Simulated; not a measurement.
**Geometry relaxation, with input and output: Si6F (part 1 of 3)**

The run: geometry relaxation of Si6F (slab, 7 atoms in the cell). Method and program: DFT PBE, scalar-relativistic, plane waves, PAW, PAW set soft_1, spin-polarised.

The structure derives from an entry of the Crystallography Open Database. The input holds or restrains some coordinates. Forces given for the steps count only the free coordinates. Figures and captions count atoms from 1; the log counts them from 0 in places.

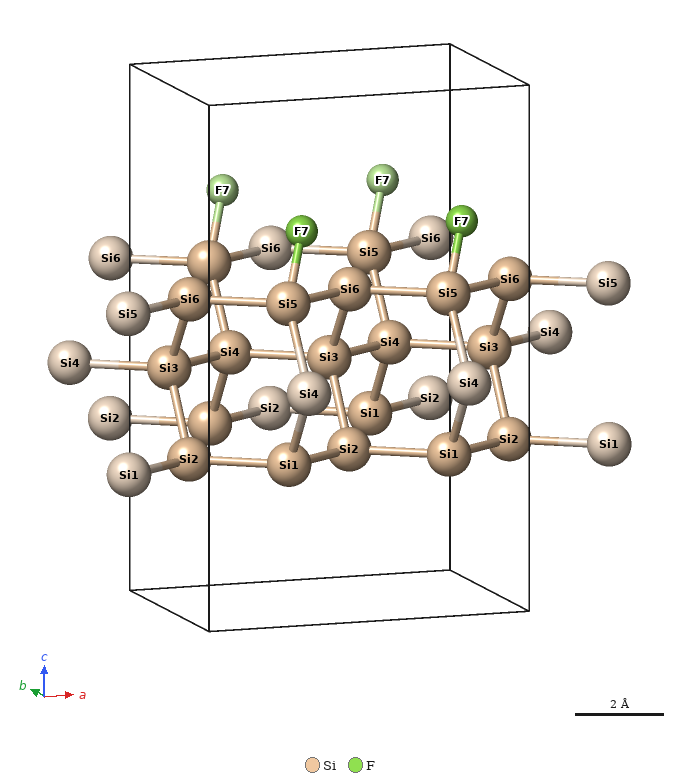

Fig. 1: The starting structure (ball-and-stick view of the 2 × 1 repeat of the cell, with the vacuum cut short, seen slightly off an axis; neighbours outside the cell are drawn fainter; atoms are numbered from 1 in the order of the input). An atom can appear more than once, as a periodic image.

### Input file
```yaml
crystal:
  lattice:
    - [3.8675355695, 0.0, 0.0]
    - [0.0, 5.4695212554, 0.0]
    - [0.0, 0.0, 19.2238421873]
  atoms:
    - { symbol: Si, position: [0.5, 0.0, 0.2080749499] }
    - { symbol: Si, position: [0.0, 0.25, 0.2080749499] }
    - { symbol: Si, position: [0.0, 0.5024402184, 0.3062861] }
    - { symbol: Si, position: [0.5, 0.7475597816, 0.3062861] }
    - { symbol: Si, position: [0.5, 0.0098635014, 0.401784519] }
    - { symbol: Si, position: [0.0, 0.2401364986, 0.401784519] }
    - { symbol: F, position: [0.6666666667, 0.1765301681, 0.4787526445], spin: 1.0 }
basis:
  ecutwfc: 420
kpoints:
  mp_grid: { grid: [7, 5, 1] }
hamiltonian:
  xc: pbe
  pseudopotentials: { kind: paw, paw: { folder: soft_1 } }
scf:
  occupations: { method: gaussian, width: 0.05 }
output:
  forces: true
  eigenvalues: true
  populations: true
  write_density: true
  write_potential: true
  elf: true
  volumetric_format: npy
magnetization:
  spin_polarized: true
relax:
  adjacent_minimum: "off"
  f_tol: 0.025
  max_steps: 16
  constraints: [{ sites: [0, 1, 2, 3, 4, 5] }, { sites: [6], fix: xy }]
efield:
  axis: 3
  dipole_correction: true
  ramp_width: 0.04
```

Command:
```bash
dft run input.yaml --threads 2 --pin off --max-ram 6144MiB --backend cpu --events-out ev --progress --plain --runs-dir out
```

### What the program printed
```
Engine: dft, aarch64-unknown-linux-gnu
Pseudopotentials: kind: paw
Pseudopotential: Si, paw, valence charge 4, recommended cutoff 420 eV (normal), [file]
Pseudopotential: F, paw, valence charge 7, recommended cutoff 420 eV (normal), [file]
Functional definition: PBE
  parameter kappa = 0.804
  parameter beta = 0.06672455060314922
  exchange = pbe_x(kappa = kappa, mu = beta*pi^2/3)
  correlation = pbe_c(beta = beta)
Crystal: 7 atoms, lattice volume = 406.653 Å³
Basis set: ecut = 420 eV, 7971 PW (Γ), exchange–correlation on 54×80×270 points (8 copies of the dense FFT grid, shifted against one another)
Bands: 23, of which v1, the nominal top of the filled ones, is band 16 counted from 1 (15 counted from 0)
Symmetry: 1 space group operations
k-points: 18 of 35 (time reversal used)
Non-local potential: Si, projectors of the file, l = 0: 2, l = 1: 2, l = 2: 1
Non-local potential: F, projectors of the file, l = 0: 2, l = 1: 2, l = 2: 1
PAW form: soft (Blöchl's): semilocal exchange-correlation on the pseudo side does not see the compensation charge
PAW one-centre angular grid: Si, 110 points (default); XC on 64 Gauss nodes
PAW one-centre angular grid: F, 110 points (default); XC on 64 Gauss nodes
Initial density: superposition of atomic densities (neutral atoms: chi_scale 0, normalization atom)
Starting moments: Σ|m| = 1 μB on 1 of 7 sites
Initial wavefunctions: pseudopotential atomic-orbital guess
Functional: x = pbe(κ = 0.804, μ = 0.2195149727645171), c = pbe(β = 0.06672455060314922)
SCF iter   1: F=—  HF=-4619.818748 eV  |F-HF|=—  |Δ(HF+E_count)|=         —  Δρ=2.87e-2 (↑1.51e-2 ↓2.87e-2)  dr2=5.33e0  dr2_m=1.03e0  M=0.023 μB ∫|m|=0.208 μB  β_m=0.30  ethr=3.10e-3  p=-0.000 e·Å  D=-4.96e-8 V/Å  ΔV_dip=0.00 eV  dr2_dipole=3.54e-2  V_vac-E_F(+/−)=6.22/6.22 eV  ⟨swp⟩=12.2  Hψ=7024  notcnv=0  defer=3
efield: sawtooth ramp at fractional position 0.8234 (placed from the atoms, in the widest stretch of the axis that holds none; the zero of the levels goes with the place), width 0.0400; the density the first Hamiltonian is built on has a dipole p = -0.000 e·Å; the dipole correction subtracts the counter field D = -4.96e-8 V/Å, which shifts the + side's vacuum level by +0.00 eV against the − side's; the planar-averaged density in the ramp window peaks in size at 7.0e-8 e/Å³
preconditioner: auto → LDOS  [metal: Δε(μ)=0.066 eV  Ē_g=8.137 eV  σ=0.050 eV  W_gap=0.48  n_scr=38 (ndim 8)  ℏωp=9.9 eV  f_vac=0.558  D(μ)=3.11/eV (n_scr^D=8)]
spin=Collinear: LDOS preconditioning applied to the charge; magnetization (m = ρ↑ − ρ↓) channel mixes plain (no charge-response kernel on spin).
SCF iter   2: F=—  HF=-4619.050867 eV  |F-HF|=—  |Δ(HF+E_count)|=   7.68e-1  Δρ=1.69e-2 (↑1.27e-2 ↓1.69e-2)  dr2=1.83e0  dr2_m=5.41e-1  M=0.041 μB ∫|m|=0.178 μB  β_m=0.30  ethr=3.10e-3  p=0.033 e·Å  D=1.49e-2 V/Å  ΔV_dip=-0.29 eV  dr2_dipole=2.45e-3  V_vac-E_F(+/−)=5.59/5.87 eV  ⟨swp⟩=3.0  Hψ=1934  notcnv=0  defer=64  κ⁻¹=1.0e0(r=1)
SCF iter   3: F=—  HF=-4618.762272 eV  |F-HF|=—  |Δ(HF+E_count)|=   2.89e-1  Δρ=1.15e-2 (↑1.15e-2 ↓7.58e-3)  dr2=2.95e-1  dr2_m=2.91e-1  M=0.064 μB ∫|m|=0.158 μB  β_m=0.30  ethr=3.10e-3  p=0.046 e·Å  D=2.06e-2 V/Å  ΔV_dip=-0.40 eV  dr2_dipole=3.96e-3  V_vac-E_F(+/−)=4.97/5.36 eV  ⟨swp⟩=3.1  Hψ=1588  notcnv=0  defer=64  κ⁻¹=1.7e-2(r=2)
SCF iter   4: F=—  HF=-4618.763499 eV  |F-HF|=—  |Δ(HF+E_count)|=   1.23e-3  Δρ=7.56e-3 (↑5.85e-3 ↓7.56e-3)  dr2=3.74e-2  dr2_m=1.64e-1  M=0.047 μB ∫|m|=0.127 μB  β_m=0.30  ethr=9.51e-4  p=0.008 e·Å  D=3.68e-3 V/Å  ΔV_dip=-0.07 eV  dr2_dipole=1.52e-3  V_vac-E_F(+/−)=4.95/5.02 eV  ⟨swp⟩=3.1  Hψ=1728  notcnv=0  defer=62  κ⁻¹=1.2e-3(r=3)
SCF iter   5: F=—  HF=-4618.783955 eV  |F-HF|=—  |Δ(HF+E_count)|=   2.05e-2  Δρ=5.17e-3 (↑4.91e-3 ↓5.17e-3)  dr2=1.33e-2  dr2_m=9.28e-2  M=0.039 μB ∫|m|=0.107 μB  β_m=0.30  ethr=1.21e-4  p=0.006 e·Å  D=2.85e-3 V/Å  ΔV_dip=-0.05 eV  dr2_dipole=1.82e-3  V_vac-E_F(+/−)=4.88/4.94 eV  ⟨swp⟩=2.1  Hψ=1335  notcnv=0  defer=62  κ⁻¹=9.7e-4(r=4)
SCF iter   6: F=—  HF=-4618.798014 eV  |F-HF|=—  |Δ(HF+E_count)|=   1.41e-2  Δρ=3.87e-3 (↑3.70e-3 ↓3.87e-3)  dr2=2.50e-3  dr2_m=5.33e-2  M=0.031 μB ∫|m|=0.089 μB  β_m=0.30  ethr=4.28e-5  p=-0.004 e·Å  D=-1.86e-3 V/Å  ΔV_dip=0.04 eV  dr2_dipole=2.68e-4  V_vac-E_F(+/−)=4.88/4.85 eV  ⟨swp⟩=2.9  Hψ=1476  notcnv=0  defer=63  κ⁻¹=7.7e-5(r=5)
SCF iter   7: F=—  HF=-4618.804827 eV  |F-HF|=—  |Δ(HF+E_count)|=   6.81e-3  Δρ=2.96e-3 (↑2.78e-3 ↓2.96e-3)  dr2=3.75e-4  dr2_m=3.06e-2  M=0.027 μB ∫|m|=0.075 μB  β_m=0.36  ethr=8.06e-6  p=-0.009 e·Å  D=-3.87e-3 V/Å  ΔV_dip=0.07 eV  dr2_dipole=4.05e-5  V_vac-E_F(+/−)=4.87/4.79 eV  ⟨swp⟩=2.1  Hψ=1196  notcnv=0  defer=63
Mixer restart at iter 7: flushing history
spin-set hold released at iteration 7 (site moments contracting): the magnetisation degrees of freedom join the quasi-Newton model from the next iteration; the mixer history was flushed
SCF iter   8: F=—  HF=-4618.809343 eV  |F-HF|=—  |Δ(HF+E_count)|=   4.52e-3  Δρ=2.07e-3 (↑1.96e-3 ↓2.07e-3)  dr2=1.94e-4  dr2_m=1.52e-2  M=0.023 μB ∫|m|=0.063 μB  β_m=0.65  ethr=1.21e-6  p=-0.009 e·Å  D=-3.97e-3 V/Å  ΔV_dip=0.08 eV  dr2_dipole=3.10e-5  V_vac-E_F(+/−)=4.86/4.79 eV  ⟨swp⟩=2.1  Hψ=1298  notcnv=0  defer=63
density mixer auto → msr1: a metal under ldos (density of states about μ 0.87 of a free-electron gas's, 38 screened modes)
SCF iter   9: F=—  HF=-4618.814219 eV  |F-HF|=—  |Δ(HF+E_count)|=   4.88e-3  Δρ=9.45e-5 (↑9.45e-5 ↓9.36e-5)  dr2=9.34e-6  dr2_m=3.23e-5  M=0.013 μB ∫|m|=0.027 μB  β_m=0.82  ethr=6.27e-7  p=-0.010 e·Å  D=-4.55e-3 V/Å  ΔV_dip=0.09 eV  dr2_dipole=1.42e-6  V_vac-E_F(+/−)=4.86/4.77 eV  ⟨swp⟩=3.3  Hψ=1873  notcnv=0  defer=63
SCF iter  10: F=—  HF=-4618.814358 eV  |F-HF|=—  |Δ(HF+E_count)|=   1.39e-4  Δρ=3.69e-5 (↑3.69e-5 ↓3.19e-5)  dr2=4.56e-6  dr2_m=3.98e-6  M=0.011 μB ∫|m|=0.020 μB  β_m=0.88  ethr=3.01e-8  p=-0.011 e·Å  D=-4.72e-3 V/Å  ΔV_dip=0.09 eV  dr2_dipole=2.30e-7  V_vac-E_F(+/−)=4.86/4.77 eV  ⟨swp⟩=24.2  Hψ=10997  notcnv=0
SCF iter  11: F=—  HF=-4618.814368 eV  |F-HF|=—  |Δ(HF+E_count)|=   1.04e-5  Δρ=1.52e-5 (↑1.52e-5 ↓1.42e-5)  dr2=1.85e-6  dr2_m=6.35e-7  M=0.010 μB ∫|m|=0.016 μB  β_m=0.82  ethr=1.47e-8  p=-0.011 e·Å  D=-4.81e-3 V/Å  ΔV_dip=0.09 eV  dr2_dipole=2.92e-8  V_vac-E_F(+/−)=4.86/4.77 eV  ⟨swp⟩=15.1  Hψ=8021  notcnv=0
SCF iter  12: F=—  HF=-4618.814370 eV  |F-HF|=—  |Δ(HF+E_count)|=   2.06e-6  Δρ=9.91e-6 (↑9.91e-6 ↓9.54e-6)  dr2=6.73e-8  dr2_m=3.48e-7  M=0.010 μB ∫|m|=0.015 μB  β_m=0.91  ethr=5.97e-9  p=-0.011 e·Å  D=-4.82e-3 V/Å  ΔV_dip=0.09 eV  dr2_dipole=3.88e-9  V_vac-E_F(+/−)=4.86/4.77 eV  ⟨swp⟩=13.6  Hψ=7328  notcnv=0
SCF iter  13: F=—  HF=-4618.814373 eV  |F-HF|=—  |Δ(HF+E_count)|=   2.91e-6  Δρ=4.65e-6 (↑4.59e-6 ↓4.65e-6)  dr2=2.97e-8  dr2_m=7.50e-8  M=0.009 μB ∫|m|=0.012 μB  β_m=0.95  ethr=2.17e-10  p=-0.011 e·Å  D=-4.85e-3 V/Å  ΔV_dip=0.09 eV  dr2_dipole=8.91e-10  V_vac-E_F(+/−)=4.86/4.77 eV  ⟨swp⟩=14.7  Hψ=7484  notcnv=0
SCF iter  14: F=—  HF=-4618.814374 eV  |F-HF|=—  |Δ(HF+E_count)|=   6.92e-7  Δρ=2.69e-6 (↑2.43e-6 ↓2.69e-6)  dr2=2.36e-8  dr2_m=2.10e-8  M=0.008 μB ∫|m|=0.010 μB  β_m=0.98  ethr=9.58e-11  p=-0.011 e·Å  D=-4.85e-3 V/Å  ΔV_dip=0.09 eV  dr2_dipole=3.01e-9  V_vac-E_F(+/−)=4.86/4.77 eV  ⟨swp⟩=13.1  Hψ=7156  notcnv=0
SCF iter  15: F=—  HF=-4618.814374 eV  |F-HF|=—  |Δ(HF+E_count)|=   1.96e-7  Δρ=1.85e-6 (↑1.78e-6 ↓1.85e-6)  dr2=3.34e-9  dr2_m=1.19e-8  M=0.008 μB ∫|m|=0.009 μB  β_m=0.99  ethr=7.61e-11  p=-0.011 e·Å  D=-4.85e-3 V/Å  ΔV_dip=0.09 eV  dr2_dipole=1.12e-10  V_vac-E_F(+/−)=4.86/4.77 eV  ⟨swp⟩=12.1  Hψ=6119  notcnv=0
SCF iter  16: F=—  HF=-4618.814374 eV  |F-HF|=—  |Δ(HF+E_count)|=   1.22e-7  Δρ=1.60e-6 (↑1.56e-6 ↓1.60e-6)  dr2=1.65e-9  dr2_m=9.08e-9  M=0.007 μB ∫|m|=0.008 μB  β_m=0.99  ethr=1.08e-11  p=-0.011 e·Å  D=-4.84e-3 V/Å  ΔV_dip=0.09 eV  dr2_dipole=1.13e-11  V_vac-E_F(+/−)=4.86/4.77 eV  ⟨swp⟩=13.0  Hψ=6487  notcnv=0
SCF iter  17: F=—  HF=-4618.814374 eV  |F-HF|=—  |Δ(HF+E_count)|=   7.58e-8  Δρ=1.46e-6 (↑1.46e-6 ↓1.45e-6)  dr2=5.89e-10  dr2_m=7.86e-9  M=0.007 μB ∫|m|=0.008 μB  β_m=1.00  ethr=5.32e-12  p=-0.011 e·Å  D=-4.84e-3 V/Å  ΔV_dip=0.09 eV  dr2_dipole=2.49e-11  V_vac-E_F(+/−)=4.86/4.77 eV  ⟨swp⟩=10.7  Hψ=5530  notcnv=0
SCF iter  18: F=—  HF=-4618.814374 eV  |F-HF|=—  |Δ(HF+E_count)|=   1.37e-7  Δρ=1.27e-6 (↑1.27e-6 ↓1.26e-6)  dr2=2.67e-10  dr2_m=5.89e-9  M=0.006 μB ∫|m|=0.007 μB  β_m=1.00  ethr=1.90e-12  p=-0.011 e·Å  D=-4.84e-3 V/Å  ΔV_dip=0.09 eV  dr2_dipole=4.07e-13  V_vac-E_F(+/−)=4.86/4.77 eV  ⟨swp⟩=11.9  Hψ=6230  notcnv=0
SCF iter  19: F=-4618.814375 eV  HF=-4618.814375 eV  |F-HF|=1.05e-8  |Δ(HF+E_count)|=   1.76e-7  Δρ=1.04e-6 (↑1.04e-6 ↓1.01e-6)  dr2=5.62e-10  dr2_m=3.90e-9  M=0.005 μB ∫|m|=0.005 μB  ethr=1.00e-12  p=-0.011 e·Å  D=-4.84e-3 V/Å  ΔV_dip=0.09 eV  dr2_dipole=4.59e-11  V_vac-E_F(+/−)=4.86/4.77 eV  ⟨swp⟩=13.3  Hψ=7186  notcnv=0
WARN: the starting moments were not kept: the SCF closed with an absolute magnetisation of 5.0e-3 μB, where they sum to 1 μB in size (1 site). That is at most 0.1 of that sum. Measured as dr2_m measures the in/out step, that magnetisation stands 2.0e-6 eV from none, at or under the dr2_threshold of 1.6e-5 eV: it is no larger than a step whose dr2_m would equal this threshold. The system may hold no moment; this SCF shows only that its start led to no more than that. To try another start: raise the starting moments (crystal.atoms[].spin, magnetization.per_species, magnetization.initial_magnetization, or on a non-collinear deck that types none of these the spinor_matrix: blocks that start its atoms; where the total moment is fixed, keep their sum and leave initial_magnetization as it is; typed ones take the place of any that the run laid by itself, positive ones on a crystal's lanthanoids without a Hubbard term where scf.initial_density.shell_occupations: [] is typed) or, if the notice of its spin-set hold's release reads "site moments contracting" or "site moments show no strong build", lengthen the hold (scf.mixing.spin_hold: { on: { confirm: 4 } }). Each may lead to a state that holds a moment. A second SCF, from the converged charge density, with the starting moments and any scf.initial_density.shell_occupations laid on it anew, would have followed, and was not run: the deck does not ask for one (magnetization.retry_lost_moments is false, the default). To let it run, set magnetization.retry_lost_moments: true and run the deck again, where that key's refused combinations let it; where memory then withholds it, that run's warning says so.
SCF 1 converged in 19 iterations: F = -4618.814375 eV  dr2 = 5.62e-10
  greatest PAW one-centre occupation: 0.935 electrons in one spin orbital (limit 2), on the F atom at site 6 (counted from 0), in its partial waves of l = 0
relax step   1: F+E_penalty+E_count = -4618.81437466 eV  Δ(F+E_penalty+E_count) = +0.000e0 eV  max|allowed force component| = 1.449e0 eV/Å  Δτ_max = 0.0000 Å  (19 SCF iters, dr2 threshold 1.56e-5 eV, accepted)
Initial density: handed on by an earlier stage of this run
Starting moments: Σ|m| = 1 μB on 1 of 7 sites; this step starts from the density that it was given
Initial wavefunctions: those handed on with the density
iter 1 solved again at ethr=6.35e-5 eV; its pass at ethr=3.10e-3 eV (dr2=1.97e-2 eV) is discarded
```

A run of the PBE relaxation behind this (7 atoms in its input) took 4.6 min of wall time on 2 threads of Arm Neoverse N1, with a peak memory of 0.77 GiB. The host was shared with other jobs. The program was a development build.
